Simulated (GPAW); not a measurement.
# Energy-loss spectra of KI at finite momentum

What would EELS show for KI at finite q?

Calculated with GPAW 26.7.0; DFT, PBE, plane-wave PAW (GPAW data sets), scalar-relativistic, RPA, finite momentum transfer.

## Step 1: The starting structure

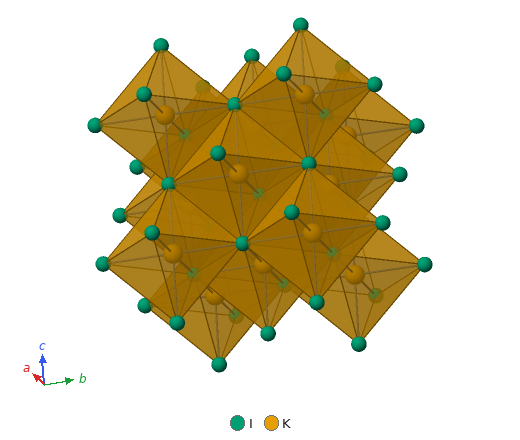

The cell as given, from a free direction (iodine teal, potassium orange). This picture shows the conventional cell, with its axes. Some periodic images of atoms are drawn too.

## Step 2: Ground state

First the ground state: is it a metal or has it a gap?

This step: DFT, PBE, plane-wave PAW (GPAW data sets), scalar-relativistic, ground state (GPAW 26.7.0).

File gs.py:

```python
from ase import Atoms
from ase.dft.bandgap import bandgap
from gpaw import GPAW, PW, FermiDirac

atoms = Atoms(['I', 'K'],
              cell=[[0.000000000000, 3.532775000000, 3.532775000000],
                    [3.532775000000, 0.000000000000, 3.532775000000],
                    [3.532775000000, 3.532775000000, 0.000000000000]],
              scaled_positions=[[0.500000000000, 0.500000000000, 0.500000000000],
                                [0.000000000000, 0.000000000000, 0.000000000000]],
              pbc=[True, True, True])
atoms.calc = GPAW(mode=PW(500), xc='PBE', kpts={'size': (6, 6, 6), 'gamma': True},
                  occupations=FermiDirac(0.05), maxiter=150, txt='gs.txt')
print('energy (eV)', atoms.get_potential_energy())
print('Fermi level (eV)', atoms.calc.get_fermi_level())
print('valence electrons', atoms.calc.get_number_of_electrons())
print('gap (eV)', bandgap(atoms.calc, output=None)[0])
print('direct gap (eV)', bandgap(atoms.calc, direct=True, output=None)[0])
atoms.calc.write('gs.gpw')
```

Launch:

```sh
> OMP_NUM_THREADS=1 python gs.py
```

Numbers of over 12 decimals in the logs are rounded to 6 here.

The program printed:

```text
__  _  _
 | _ |_)|_||  |
 |__||  | ||/\| - 26.7.0

Versions:
  Python: 3.12.14
  ASE:    3.29.0
  Numpy:  2.5.5
  Scipy:  1.18.1
  Libxc:  7.0.0

Input parameters:
  mode=PW(ecut=500.0),
  kpts=MonkhorstPack(size=(6, 6, 6), gamma=True),
  maxiter=150,
  occupations=Occupations(name='fermi-dirac', width=0.05, fixmagmom=False),
  xc=XC(name='PBE')

Diagonalizing LCAO Hamiltonian
Converting LCAO to pw mode

[...]
|          1 |       -11.519 |     2.000 |
|          2 |       -11.519 |     2.000 |
[...]
|          7 |         0.472 |     2.000 |
|          8 |         4.449 |     0.000 |

Gap: 3.977 eV
Transition (v -> c):
  (s=0, k=0, n=7, [0.00, 0.00, 0.00]) -> (s=0, k=0, n=8, [0.00, 0.00, 0.00])
No difference between direct/indirect transitions

--- standard output ---
energy (eV) -5.722466
Fermi level (eV) 2.226913
valence electrons 16.0
gap (eV) 3.976871
direct gap (eV) 3.976871
[key lines of the parts left out:]
Converged in 9 steps
Free energy:      -5.722466
dipole moment: (-25.748971, -25.748971, -25.748971)  # |e|*Ang
```

It took 13 s on 1 thread of Arm Neoverse N1, shared host; peak memory 0.15 GiB.

Read-outs, printed or worked out from the files:

```
energy                 : -5.722 eV
Fermi energy           : 2.227 eV
gap on the k-mesh      : 3.977 eV
direct gap on the mesh : 3.977 eV
electrons              : 16
```

There is a gap, 3.98 eV on this mesh (points off the mesh can give less).

## Step 3: Bands for the response

The response needs many more empty bands than the density does.

This step: DFT, PBE, plane-wave PAW (GPAW data sets), scalar-relativistic, bands at fixed density (GPAW 26.7.0).

File nscf.py:

```python
from ase.dft.bandgap import bandgap
from gpaw import GPAW, FermiDirac

calc = GPAW('gs.gpw').fixed_density(kpts={'size': (9, 9, 9), 'gamma': True}, nbands=78, convergence={'bands': 72},
                                    occupations=FermiDirac(0.001), txt='nscf.txt')
print('gap (eV)', bandgap(calc, output=None)[0])
print('direct gap (eV)', bandgap(calc, direct=True, output=None)[0])
print('top band over the Fermi level (eV)', min(calc.get_eigenvalues(kpt=k)[71] for k in range(len(calc.get_ibz_k_points()))) - calc.get_fermi_level())
calc.write('full.gpw', mode='all')
```

Launch:

```sh
> OMP_NUM_THREADS=1 python nscf.py
```

The program printed:

```text
Diagonalizing LCAO Hamiltonian
Converting LCAO to pw mode
convergence criteria:
- Maximum integral of absolute [eigenst]ate change: 4e-08 eV^2 / valence electron
maximum number of iterations: 150

SCF iterations
|iter     |      energy | eigst |  dens |
|iter:   1||             | +4.14 |       |
|iter:   2||             | +2.92 |       |
|iter:   3||             | +1.87 |       |
[...]
|iter:  18||             | -7.07 |       |
|iter:  19||             | -7.39 |       |
|iter:  20||             | -7.60c|       |
SCF steps: 20
  __  _  _
 | _ |_)|_||  |
 |__||  | ||/\| - 26.7.0

Versions:
  Python: 3.12.14
  ASE:    3.29.0
  Numpy:  2.5.5
  Scipy:  1.18.1
  Libxc:  7.0.0

Input parameters:
  mode=PW(ecut=500.0),
  convergence={'bands': 72},
  gpts=array([27, 27, 27]),
  kpts=MonkhorstPack(size=(9, 9, 9), gamma=True),
  maxiter=150,
  nbands=78,
  occupations=Occupations(name='fermi-dirac', width=0.001, fixmagmom=False),
  parallel={},
  xc=XC(name='PBE')

--- standard output ---
gap (eV) 3.976871
direct gap (eV) 3.976871
top band over the Fermi level (eV) 40.983164
```

Elapsed: 6.6 min, on 1 thread; peak memory 0.27 GiB.

## Step 4: Loss at finite momentum

The inverse dielectric function at finite momentum is what electrons and inelastic X-rays measure.

This step: DFT, PBE, plane-wave PAW (GPAW data sets), scalar-relativistic, RPA, finite momentum transfer (GPAW 26.7.0).

File eels.py:

```python
import numpy as np
from gpaw.response.df import DielectricFunction

df = DielectricFunction('full.gpw', frequencies={'type': 'nonlinear', 'domega0': 0.03, 'omega2': 8},
                        ecut=50,
                        eta=0.15,
                        nbands=72,
                        txt='df.txt')
for i, q_c in enumerate([[0.1111111111, 0.0000000000, 0.0000000000], [0.2222222222, 0.0000000000, 0.0000000000], [0.3333333333, 0.0000000000, 0.0000000000], [0.4444444444, 0.0000000000, 0.0000000000]]):
    df.get_eels_spectrum(xc='RPA', q_c=np.array(q_c), filename=f'eels_{i}.csv')
```

Launch:

```sh
> OMP_NUM_THREADS=1 python eels.py
```

The program printed:

```text
Using integrator: PointIntegrator
NonLinearFrequencyDescriptor(from 0.000 to 76.487 eV, 515 points)
Nonperiodic BCs:  [False False False]
Using integrator: PointIntegrator
NonLinearFrequencyDescriptor(from 0.000 to 76.487 eV, 515 points)
Nonperiodic BCs:  [False False False]

Calculating chi0 body with:
    Ground state adapter containing:
    Number of spins: 1
    Number of kpoints: 729
    Number of irreducible kpoints: 35
    Number of completely occupied states: 8
    Number of partially occupied states: 8

    Linear response parametrization:
    q_c: [0.1111111111, 0.0, 0.0]
    Number of frequency points: 515
    Planewave cutoff: 50.0
    Number of bands: 72
    Number of planewaves: 62
    Broadening (eta): 0.15

Integrating chi0 body.

Symmetries of q_c:
    Direct symmetries (Uq -> q): 6
    Indirect symmetries (TUq -> q): 0
In total 6 allowed symmetries.

165 groups of equivalent kpoints. 77.366255% reduction.

Integral kind: spectral function
```

Run time: 4.7 min. Hardware: 1 thread; peak memory 0.35 GiB.

Read-outs, printed or worked out from the files:

* centre of weight of the strongest loss peak in the window: 11.22 eV

The loss function −Im 1/ε(q,E) has structure finer than the step of the table below, so its rows give means over 2 eV, whole bins alone (the curve runs from 0 to 36 eV). Peaks (eV: height): q = 0.17 Å⁻¹ 10.4: 1.10, 11.6: 1.50, 14.8: 1.00, 23.6: 0.766; q = 0.34 Å⁻¹ 11.5: 1.37, 14.8: 0.971, 21.2: 0.728, 23.6: 0.733; q = 0.51 Å⁻¹ 11.4: 1.13, 14.8: 0.884, 17.2: 0.803, 19.4: 0.763; q = 0.68 Å⁻¹ 11.3: 0.911, 17.2: 0.827, 19.4: 0.796, 21.2: 0.772.

The momentum lies along (-0.58, 0.58, 0.58). Loss function −Im 1/ε(q,E) against energy loss; means over each step:

| energy loss (eV) | q = 0.17 Å⁻¹ | q = 0.34 Å⁻¹ | q = 0.51 Å⁻¹ | q = 0.68 Å⁻¹ |
| --- | --- | --- | --- | --- |
| 2 | 0.00290 | 0.00262 | 0.00227 | 0.00191 |
| 4 | 0.0231 | 0.0166 | 0.00943 | 0.00625 |
| 6 | 0.150 | 0.129 | 0.100 | 0.0719 |
| 8 | 0.285 | 0.272 | 0.249 | 0.216 |
| 10 | 0.637 | 0.604 | 0.553 | 0.481 |
| 12 | 0.809 | 0.748 | 0.649 | 0.535 |
| 14 | 0.634 | 0.615 | 0.584 | 0.537 |
| 16 | 0.655 | 0.667 | 0.673 | 0.656 |
| 18 | 0.587 | 0.625 | 0.671 | 0.698 |
| 20 | 0.631 | 0.631 | 0.646 | 0.660 |
| 22 | 0.474 | 0.479 | 0.493 | 0.509 |
| 24 | 0.522 | 0.503 | 0.487 | 0.483 |
| 26 | 0.516 | 0.502 | 0.483 | 0.471 |
| 28 | 0.361 | 0.363 | 0.360 | 0.362 |
| 30 | 0.395 | 0.394 | 0.387 | 0.391 |
| 32 | 0.470 | 0.464 | 0.449 | 0.447 |
| 34 | 0.290 | 0.284 | 0.277 | 0.275 |

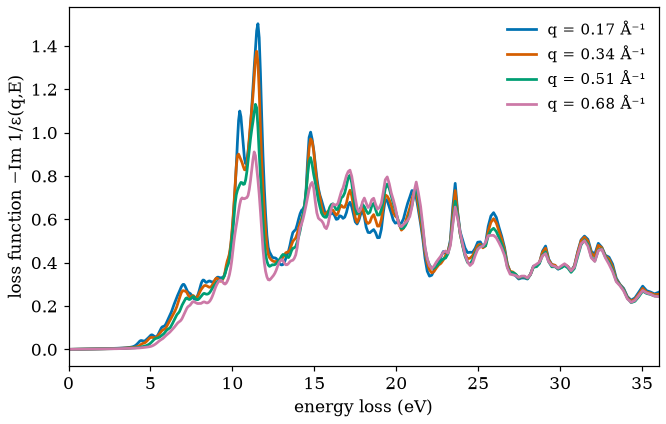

Loss function −Im 1/ε(q,E) against energy loss.

## Step 5: Results

* centre of weight of the strongest loss peak in the window (loss at finite momentum, q = 0.17 per Å): 11.2 eV

In words: At q = 0.17 Å⁻¹ the loss function has distinct maxima near 10.5 eV, 11.5 eV, 14.8 eV and 23.6 eV. Loss at finite momentum: the centre of weight of the main loss peak, taken over the points above half height, moves from 11.2 eV at q = 0.17 Å⁻¹ to 11.1 eV at 0.68 Å⁻¹. Heights and fine structure depend on the k-mesh and the broadening typed. Spin-orbit coupling is left out although heavy atoms are present. The window ends at 36 eV, and stronger loss can lie above it. Excitons are missing, and the PBE gap sets the onset of loss too low as a rule.

[Machine, clock and banner lines and Python warnings are left out of the logs.]

[Logs are printed without paths, hosts, clocks, repeated set-up lines and the standing remarks that a program may print on its own settings, such as how far it seeks lower states.]

[Hosts, paths, dates, database ids (printed as entryN), source tags and the programs' standing remarks are cut or masked in the printed files.]
